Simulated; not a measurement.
# ε₂ of MoSe₂: PBE, LDA and PBEsol compared

MoSe₂ (space group P6₃/mmc, No. 194), a = 3.288 Å and c = 12.900 Å. The same cell was run with PBE, LDA and PBEsol on 9 × 9 × 2 k-points with the bands interpolated in between, for independent particles. The plot shows ε₂ for a field across the optic axis.

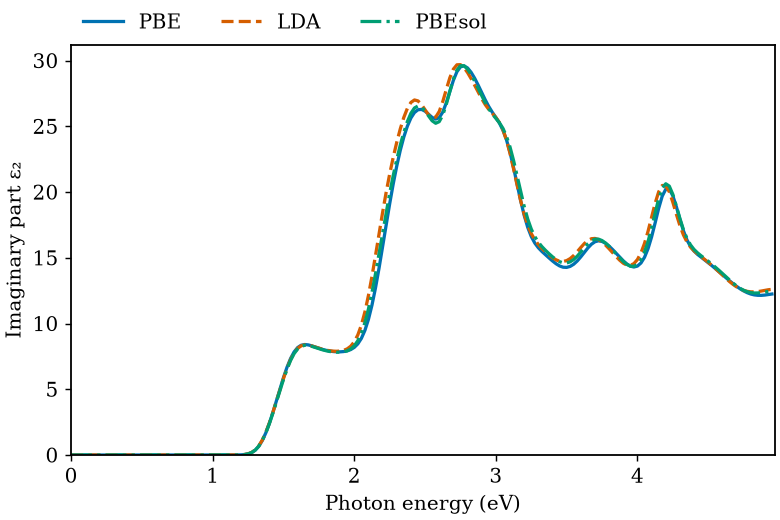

| functional | smallest vertical gap (eV) | ε∞, field across the optic axis |
| --- | --- | --- |
| PBE | 1.38 | 17.28 |
| LDA | 1.37 | 17.57 |
| PBEsol | 1.38 | 17.43 |

The vertical gaps agree to within 0.01 eV. Local fields are left out. With PBE the smallest gap of all, 0.89 eV, is indirect; the weak absorption that sets in there needs phonons and is missing here. All of these functionals as a rule give too small a gap.

Values given without a source come from calculations.

Wall times of the underlying runs (SCF, optical response and bands, MoSe2, 6 atoms, k-mesh 8×8×2, cutoff 420 eV, dense mesh 9×9×2), all on 4 threads of Intel Xeon at 2.50GHz (Skylake/Cascade Lake), shared host:

| level | wall time |
| --- | --- |
| PBEsol | 2.5 min |
| LDA | 2.6 min |
| PBE | 2.7 min |
